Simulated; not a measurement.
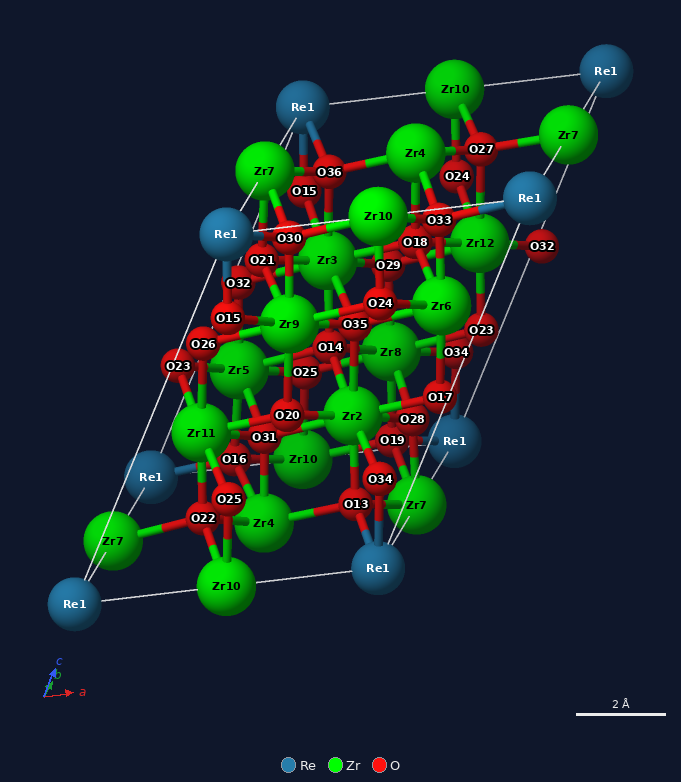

Figure 1. The structure as given in the input (ball-and-stick view of the cell of the calculation, seen at an oblique angle; atoms are numbered from 1 in the order of the input). An atom can appear more than once, as a periodic image.

**Zr₁₁ReO₂₄ (charge +1): single-point calculation (part 1 of 2)**

Zr₁₁ReO₂₄ (defect cell, 36 atoms in the cell, total charge +1), computed with DFT PBE, scalar-relativistic, plane waves, PAW, spin-polarised.

The structure derives from an entry of the Crystallography Open Database. Figures and captions count atoms from 1; the log counts them from 0 in places.

## Log
```
Engine: dft, aarch64-unknown-linux-gnu
Pseudopotentials: kind: paw
Pseudopotential: Re, paw, valence charge 15, recommended cutoff 420 eV (normal), Re.paw
Pseudopotential: Zr, paw, valence charge 12, recommended cutoff 420 eV (normal), Zr.paw
Pseudopotential: O, paw, valence charge 6, recommended cutoff 420 eV (normal), O.paw
Functional definition: PBE
  parameter kappa = 0.804
  parameter beta = 0.06672455060314922
  exchange = pbe_x(kappa = kappa, mu = beta*pi^2/3)
  correlation = pbe_c(beta = beta)
Crystal: 36 atoms, lattice volume = 390.972 Å³
Basis set: ecut = 420 eV, 7567 PW (Γ), exchange–correlation on 96×96×128 points (8 copies of the dense FFT grid, shifted against one another)
Bands: 183, of which v1, the nominal top of the filled ones, is band 145 counted from 1 (144 counted from 0)
Symmetry: 1 space group operations
Space group: P1 (ITA 1), of the structure as read, at distance tolerance 7.3e-5 Å
Magnetic group: BNS 1.1 (UNI 1), of the structure as read, at distance tolerance 7.3e-5 Å
k-points: 8
Non-local potential: Re, projectors of the file, l = 0: 3, l = 1: 2, l = 2: 2, l = 3: 1
Non-local potential: Zr, projectors of the file, l = 0: 3, l = 1: 2, l = 2: 2, l = 3: 2
Non-local potential: O, projectors of the file, l = 0: 2, l = 1: 2, l = 2: 1
PAW form: soft (Blöchl's): semilocal exchange-correlation on the pseudo side does not see the compensation charge
PAW one-centre angular grid: Re, 590 points (default); XC on 64 Gauss nodes
PAW one-centre angular grid: Zr, 590 points (default); XC on 64 Gauss nodes
PAW one-centre angular grid: O, 110 points (default); XC on 64 Gauss nodes
Initial density: superposition of atomic densities (chi_scale 0.1, normalization cell, long waves kept (reshape's long-wave potential 0.14 eV rms))
Starting moments: Σ|m| = 2.09 μB on 9 of 36 sites
Initial wavefunctions: pseudopotential atomic-orbital guess
Functional: x = pbe(κ = 0.804, μ = 0.2195149727645171), c = pbe(β = 0.06672455060314922)
SCF iter   1: F=—  HF=-70565.342305 eV  |F-HF|=—  |Δ(HF+E_count)|=         —  Δρ=3.90e-2 (↑3.90e-2 ↓3.58e-2)  dr2=3.05e1  dr2_m=5.72e-1  M=1.890 μB ∫|m|=1.954 μB  β_m=0.30  ethr=3.10e-3  ⟨swp⟩=5.0  Hψ=9488  notcnv=0  defer=98
Mixer restart at iter 1: flushing history
preconditioner: auto → Kerker (q_TF=auto, 2.596 Å⁻¹)  [metal: Δε(μ)=0.049 eV  Ē_g=16.374 eV  σ=0.050 eV  W_gap=0.45  n_scr=108 (ndim 8)  ℏωp=30.3 eV  f_vac=0.000  D(μ)=4.13/eV (n_scr^D=16)]
spin=Collinear: Kerker preconditioning applied to the charge; magnetization (m = ρ↑ − ρ↓) channel mixes plain (no charge-response kernel on spin).
SCF iter   2: F=—  HF=-70566.562906 eV  |F-HF|=—  |Δ(HF+E_count)|=    1.22e0  Δρ=2.56e-2 (↑2.55e-2 ↓2.56e-2)  dr2=1.41e1  dr2_m=3.93e-1  M=2.000 μB ∫|m|=2.072 μB  β_m=0.55  ethr=3.10e-3  ⟨swp⟩=2.0  Hψ=3489  notcnv=0  defer=492
preconditioner: auto → Resta (q_TF=auto, 2.596 Å⁻¹)  ε∞=4.4  [insulator: Δε(μ)=0.328 eV  Ē_g=16.325 eV  σ=0.050 eV  W_gap=1.00  n_scr=108 (ndim 8)  ℏωp=30.3 eV  f_vac=0.000  D(μ)=0.00/eV (n_scr^D=0)  ε∞_Penn≈4.4]
spin=Collinear: Resta preconditioning applied to the charge; magnetization (m = ρ↑ − ρ↓) channel mixes plain (no charge-response kernel on spin).
SCF iter   3: F=—  HF=-70576.341421 eV  |F-HF|=—  |Δ(HF+E_count)|=    9.78e0  Δρ=9.52e-3 (↑9.10e-3 ↓9.52e-3)  dr2=1.75e0  dr2_m=3.23e-2  M=2.000 μB ∫|m|=2.126 μB  β_m=0.66  ethr=3.10e-3  ⟨swp⟩=2.0  Hψ=4427  notcnv=0  defer=501
SCF iter   4: F=—  HF=-70576.975441 eV  |F-HF|=—  |Δ(HF+E_count)|=   6.34e-1  Δρ=3.55e-3 (↑3.37e-3 ↓3.55e-3)  dr2=1.38e-1  dr2_m=1.25e-3  M=2.000 μB ∫|m|=2.142 μB  β_m=0.80  ethr=6.03e-4  ⟨swp⟩=2.9  Hψ=5042  notcnv=0  defer=527
SCF iter   5: F=—  HF=-70577.152001 eV  |F-HF|=—  |Δ(HF+E_count)|=   1.77e-1  Δρ=1.80e-3 (↑1.80e-3 ↓1.77e-3)  dr2=4.94e-2  dr2_m=4.71e-4  M=2.000 μB ∫|m|=2.138 μB  β_m=0.77  ethr=4.77e-5  ⟨swp⟩=2.1  Hψ=4792  notcnv=0  defer=523
SCF iter   6: F=—  HF=-70577.158903 eV  |F-HF|=—  |Δ(HF+E_count)|=   6.90e-3  Δρ=7.09e-4 (↑6.13e-4 ↓7.09e-4)  dr2=6.94e-3  dr2_m=1.89e-4  M=2.000 μB ∫|m|=2.137 μB  β_m=0.89  ethr=1.70e-5  ⟨swp⟩=2.0  Hψ=4794  notcnv=0  defer=523
SCF iter   7: F=—  HF=-70577.164112 eV  |F-HF|=—  |Δ(HF+E_count)|=   5.21e-3  Δρ=4.26e-4 (↑4.26e-4 ↓4.17e-4)  dr2=2.46e-3  dr2_m=1.90e-6  M=2.000 μB ∫|m|=2.135 μB  β_m=0.77  ethr=2.39e-6  ⟨swp⟩=2.0  Hψ=4768  notcnv=0  defer=523
SCF iter   8: F=—  HF=-70577.164151 eV  |F-HF|=—  |Δ(HF+E_count)|=   3.86e-5  Δρ=1.34e-4 (↑1.32e-4 ↓1.34e-4)  dr2=2.81e-4  dr2_m=1.06e-6  M=2.000 μB ∫|m|=2.135 μB  β_m=0.76  ethr=8.48e-7  ⟨swp⟩=2.0  Hψ=4398  notcnv=0  defer=523
SCF iter   9: F=—  HF=-70577.164304 eV  |F-HF|=—  |Δ(HF+E_count)|=   1.54e-4  Δρ=4.27e-5 (↑4.21e-5 ↓4.27e-5)  dr2=2.45e-5  dr2_m=1.27e-7  M=2.000 μB ∫|m|=2.135 μB  β_m=0.80  ethr=9.68e-8  ⟨swp⟩=2.0  Hψ=5248  notcnv=0  defer=523
SCF iter  10: F=—  HF=-70577.164910 eV  |F-HF|=—  |Δ(HF+E_count)|=   6.05e-4  Δρ=2.40e-5 (↑2.40e-5 ↓2.23e-5)  dr2=5.35e-6  dr2_m=1.61e-8  M=2.000 μB ∫|m|=2.135 μB  β_m=0.74  ethr=8.45e-9  ⟨swp⟩=2.0  Hψ=5232  notcnv=0  defer=523
SCF iter  11: F=—  HF=-70577.164914 eV  |F-HF|=—  |Δ(HF+E_count)|=   4.60e-6  Δρ=6.53e-6 (↑6.53e-6 ↓6.50e-6)  dr2=3.92e-7  dr2_m=3.22e-9  M=2.000 μB ∫|m|=2.135 μB  β_m=0.79  ethr=1.85e-9  ⟨swp⟩=2.0  Hψ=4480  notcnv=0  defer=523
SCF iter  12: F=—  HF=-70577.164915 eV  |F-HF|=—  |Δ(HF+E_count)|=   7.13e-7  Δρ=3.70e-6 (↑3.67e-6 ↓3.70e-6)  dr2=1.78e-7  dr2_m=1.52e-10  M=2.000 μB ∫|m|=2.135 μB  β_m=0.69  ethr=1.35e-10  ⟨swp⟩=2.0  Hψ=5248  notcnv=0  defer=523
SCF iter  13: F=-70577.164915 eV  HF=-70577.164915 eV  |F-HF|=9.02e-9  |Δ(HF+E_count)|=   4.14e-8  Δρ=9.66e-7 (↑9.66e-7 ↓9.59e-7)  dr2=1.55e-8  dr2_m=7.28e-11  M=2.000 μB ∫|m|=2.135 μB  ethr=3.45e-11  ⟨swp⟩=10.4  Hψ=12825  notcnv=0
SCF 1 converged in 13 iterations: F = -70577.164915 eV  dr2 = 1.55e-8
  greatest PAW one-centre occupation: 1.000 electrons in one spin orbital (limit 2), on the Re atom at site 0 (counted from 0), in its partial waves of l = 0
```

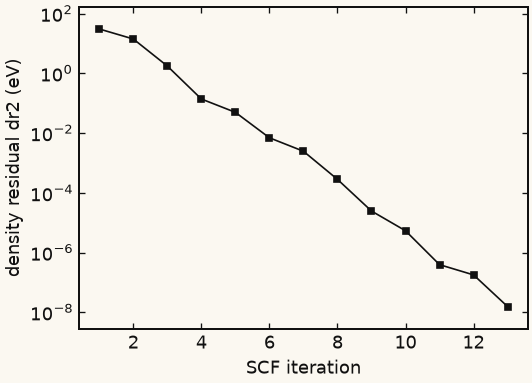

Figure 2. Convergence of the self-consistent field: density residual dr2 against the SCF iteration. The residual falls at every step.

```
SCF converged after 13 iterations
Magnetization: 2.0000 μB (146.0000 up, 144.0000 down)
Absolute magnetization: 2.1439 μB (∫|ρ↑−ρ↓|, with the PAW one-centre terms)
Spin contamination: 0.0084 ħ² per cell (⟨S²⟩ above its minimum at these occupations)
Per-site moments (μB) at R_I (Å): [(0.9825515571804581, 0.8303821289988432), (0.0034985200241373915, 0.8665167242947299), (0.003331903489047783, 0.8607859375183293), (0.005462878356987565, 0.8586165756768316), (0.003053065942866784, 0.8607615102651238), (0.00259543427748932, 0.8614081908172998), (0.005466019199044922, 0.8586462257798333), (0.003050314114201192, 0.8607394830437503), (0.0025944198588831254, 0.861407596147892), (0.006680423508856888, 0.8656619118948993), (0.00035441989371462354, 0.8551213295442425), (0.0003126215587612417, 0.8532189262884373), (0.05290305973266537, 0.8350262582692902), (0.0023973125435243366, 0.8607859375183293), (0.05105076394797122, 0.83962850347913), (0.054223703838501024, 0.8303821289988432), (0.0007607548239499141, 0.8551213295442425), (-1.094666989258144e-5, 0.8586057727337093), (0.054154301775564136, 0.830484389947908), (0.0007592608930158518, 0.8551273557777419), (-1.0680113834760467e-5, 0.8586239641418372), (7.018132344887501e-5, 0.8591401621061572), (-4.5641411738663366e-5, 0.8635285802505209), (0.0008343010628501191, 0.8532189262884373), (0.0012163135530339994, 0.8607394830437503), (0.0010580253222105787, 0.8628482920591212), (0.0022668028723278003, 0.8627592155589136), (0.0018829420171617409, 0.8586462257798333), (0.0019402882394212952, 0.861407596147892), (0.001434530846773176, 0.8625274197634091), (0.0018851664153292545, 0.8586165756768316), (0.0019382573864829705, 0.8614081908172998), (0.001423678711256831, 0.8625730521377802), (0.0005445524946773926, 0.8658236634829005), (0.003052289520518933, 0.8641256296165072), (0.0029820541321605902, 0.8676581181457366)]
Free energy (F): -70577.164915 eV
Harris-Foulkes:  -70577.164915 eV  (|F-HF|=9.02e-9)
Internal energy: -70577.164915 eV  (E = F + TS)
E sigma→0 (E₀):  -70577.164915 eV
Fermi energy:    13.649743 eV
--- Per-component energies (eV) ---
  E_band       = -827.456012
  E_kinetic    = 8447.372643
  E_local      = -14246.316980  (includes V_loc(G=0)·N_el)
  E_nonlocal   = 2027.928855
  E_hartree    = 4749.331899
  E_xc         = -3974.254442
  E_vxc        = -4692.313619  (∫ρ·V_xc dr)
  E_paw        = -44931.726223  (= ΣΔE_a)
  E_vpaw       = -1862.850277  (= ΣTr[D̂ρ^β])
  E_aug_tail   = 0.059765  (compensation charges beyond the density's cutoff)
  E_ewald      = -22649.560434
  E_smearing   = -0.000000  (= −TS)
  E_closure    = -0.000000  (closes the sum)
  E_deformation_potential = 21.808179  (in the stress; not in F)
  Σ components = -70577.164915   (vs F -70577.164915, Δ=0.00e0)
--- Forces (eV/Å), atoms counted from 1 ---
  atom   1  Re     0.05567295     0.05369156    -0.00292269
  atom   2  Zr     0.58656713     0.58650810    -0.27668123
  atom   3  Zr    -0.61119531    -0.61135435    -0.09851980
  atom   4  Zr     0.00063095    -0.12602804    -0.05439866
  atom   5  Zr     0.18700162     0.58067251    -0.53409795
  atom   6  Zr    -0.08421991    -0.54791331     0.56603977
  atom   7  Zr    -0.12637669     0.00041060    -0.05510930
  atom   8  Zr     0.58071534     0.18663351    -0.53493443
  atom   9  Zr    -0.54844872    -0.08478246     0.56589249
  atom  10  Zr     0.02003290     0.02073070     0.44073327
  atom  11  Zr     0.15126600     0.15133752    -0.11052309
  atom  12  Zr    -0.16638367    -0.16614086     0.07347004
  atom  13  O     -0.82717029    -0.82811847    -0.45672898
  atom  14  O     -0.02028038    -0.02017814    -0.04042641
  atom  15  O      0.86478110     0.86700445    -0.61252147
  atom  16  O      0.64673059    -0.77772129     0.56961117
  atom  17  O      0.01499117    -0.13885631    -0.01334875
  atom  18  O      0.18746314     0.02979366    -0.14442462
  atom  19  O     -0.77700253     0.64864425     0.57024691
  atom  20  O     -0.13885198     0.01480913    -0.01293005
  atom  21  O      0.03036709     0.18759203    -0.14389624
  atom  22  O     -0.21845010    -0.21843197     0.12627602
  atom  23  O     -0.00437093    -0.00432874     0.12187298
  atom  24  O      0.22044687     0.22062745    -0.04847959
  atom  25  O     -0.22165286    -0.22156211     0.11205078
  atom  26  O      0.02726841     0.02622616    -0.19751496
  atom  27  O      0.17605042     0.17686917    -0.14108589
  atom  28  O     -0.09666390    -0.22387154     0.20613736
  atom  29  O      0.12939038    -0.03631852     0.01099356
  atom  30  O      0.46243832    -0.24080833    -0.41822503
  atom  31  O     -0.22394825    -0.09662321     0.20534840
  atom  32  O     -0.03650707     0.12940318     0.01111071
  atom  33  O     -0.24035122     0.46188695    -0.41781161
  atom  34  O     -0.46151872    -0.46182639     0.46117426
  atom  35  O      0.02055774     0.02140450    -0.00191924
  atom  36  O      0.44102204     0.44062205     0.27554651
  max |Σ_I F_I| component: 4.23e-6 eV/Å
--- Band table (eV; the first three rows and the last of 16) ---
  k-point 0 ↑: bands = ["-68.8082", "-35.6364", "-35.5585", "-35.5416", "-35.4745", "-35.4456", "-35.4224", "-35.4125", "-35.4067", "-35.3861", "-35.3842", "-35.3672", "-30.7108", "-30.6956", "-30.6816", "-14.1839", "-14.0982", "-14.0687", "-14.0656", "-14.0244", "-14.0177", "-14.0121", "-13.9890", "-13.9663", "-13.8962", "-13.8775", "-13.6857", "-13.6783", "-13.6421", "-13.6081", "-13.5920", "-13.5852", "-13.5463", "-13.5414", "-13.5188", "-13.4971", "-13.4836", "-13.4662", "-13.4579", "-13.4362",
      "-13.4286", "-13.4154", "-13.4141", "-13.3825", "-13.3738", "-13.3566", "-13.3378", "-13.3205", "-6.1918", "-5.2897", "-5.1990", "-5.1387", "-5.1087", "-4.9306", "-4.6929", "-4.6284", "-4.6276", "-4.5607", "-4.3741", "-4.3635", "-4.3121", "-4.2262", "-4.0757", "-3.8779", "-3.8400", "-3.8127", "-3.7914", "-3.7457", "-3.7173", "-3.5995", "-3.5923", "-3.4472", "6.1692", "6.3882", "6.4578", "6.5550", "6.6172", "6.7104", "6.9817", "7.0777",
      "7.4451", "7.5241", "7.6062", "7.6184", "7.7567", "7.7987", "7.8701", "7.9160", "7.9653", "8.0238", "8.1265", "8.2646", "8.2756", "8.4327", "8.4622", "8.5353", "8.7067", "8.7425", "8.8363", "8.8447", "8.9203", "8.9880", "9.0843", "9.1882", "9.2643", "9.3555", "9.4046", "9.5987", "9.7952", "9.8344", "9.9231", "9.9763", "10.1813", "10.2436", "10.2519", "10.3558", "10.3756", "10.4307", "10.4619", "10.4809",
      "10.5125", "10.5971", "10.6018", "10.6589", "10.6737", "10.6738", "10.7205", "10.7647", "10.7995", "10.8103", "10.9727", "10.9948", "11.1257", "11.1615", "11.2085", "11.2942", "11.3552", "11.4283", "11.4868", "11.4902", "11.5680", "11.7103", "11.7118", "11.8118", "12.8188", "12.8301", "15.4026", "15.4751", "15.7005", "15.9746", "16.3668", "16.5236", "16.5238", "16.5910", "16.6087", "16.6852", "16.7406", "16.7424", "16.7959", "16.8219",
      "16.8691", "16.8951", "16.9422", "16.9597", "17.0338", "17.1010", "17.1051", "17.1105", "17.2059", "17.2560", "17.2604", "18.5720", "18.6504", "18.6747", "18.6887", "18.7015", "18.7431", "18.7803", "18.8387", "18.9576", "19.1203", "19.1807", "19.2405"]
  k-point 1 ↑: bands = ["-68.8082", "-35.6363", "-35.5583", "-35.5415", "-35.4754", "-35.4454", "-35.4225", "-35.4125", "-35.4064", "-35.3861", "-35.3842", "-35.3670", "-30.7108", "-30.6956", "-30.6817", "-14.1926", "-14.1349", "-14.1345", "-14.0683", "-14.0129", "-13.9972", "-13.9867", "-13.9861", "-13.9766", "-13.9512", "-13.6856", "-13.6450", "-13.6272", "-13.6169", "-13.6014", "-13.5827", "-13.5619", "-13.5596", "-13.5438", "-13.5394", "-13.5234", "-13.5166", "-13.4799", "-13.4709", "-13.4627",
      "-13.4575", "-13.4292", "-13.4244", "-13.4090", "-13.3777", "-13.3540", "-13.3416", "-13.3224", "-6.0280", "-5.5274", "-5.1687", "-5.0694", "-5.0666", "-4.9440", "-4.7690", "-4.6369", "-4.5985", "-4.5161", "-4.4555", "-4.4117", "-4.3876", "-4.2738", "-4.0137", "-3.9147", "-3.8228", "-3.7604", "-3.7232", "-3.6938", "-3.6116", "-3.5989", "-3.5804", "-3.5652", "6.0116", "6.1812", "6.4345", "6.5659", "6.6657", "6.8150", "7.2140", "7.3838",
      "7.4710", "7.5502", "7.6404", "7.7134", "7.7147", "7.8536", "7.9256", "7.9267", "8.0046", "8.0108", "8.0556", "8.1877", "8.1994", "8.3064", "8.3195", "8.5366", "8.5997", "8.7480", "8.8285", "8.8996", "8.9426", "8.9849", "9.0321", "9.0498", "9.1045", "9.2190", "9.4372", "9.6155", "9.7843", "9.8303", "10.0807", "10.1177", "10.2843", "10.3538", "10.3968", "10.3983", "10.4477", "10.4914", "10.4979", "10.5545",
      "10.5548", "10.6115", "10.6407", "10.6624", "10.7161", "10.7227", "10.7566", "10.7764", "10.8242", "10.8696", "10.8908", "11.0327", "11.0486", "11.0855", "11.1054", "11.1636", "11.1741", "11.2362", "11.2573", "11.3790", "11.5958", "11.6390", "11.7630", "11.7668", "12.7720", "12.9465", "15.3801", "15.5098", "15.6826", "16.3580", "16.3831", "16.5173", "16.5401", "16.6300", "16.6436", "16.6851", "16.6988", "16.7105", "16.7508", "16.7509",
      "16.8465", "16.8704", "16.9528", "16.9558", "16.9961", "16.9977", "17.0561", "17.1340", "17.1976", "17.2516", "17.2831", "18.4017", "18.4426", "18.6099", "18.6509", "18.6619", "18.7809", "18.9257", "19.0435", "19.0718", "19.2102", "19.4508", "19.4848"]
```

Cost: the run behind this (36 atoms in its input) took 3.1 min (wall time) on 4 threads of Arm Neoverse N1, with a peak memory of 2.2 GiB. The command was `dft run input.yaml --threads 4 --pin off --max-ram 10240MiB --backend cpu --events-out ev --progress --plain --runs-dir out`. The host was shared, and the program was a development build.
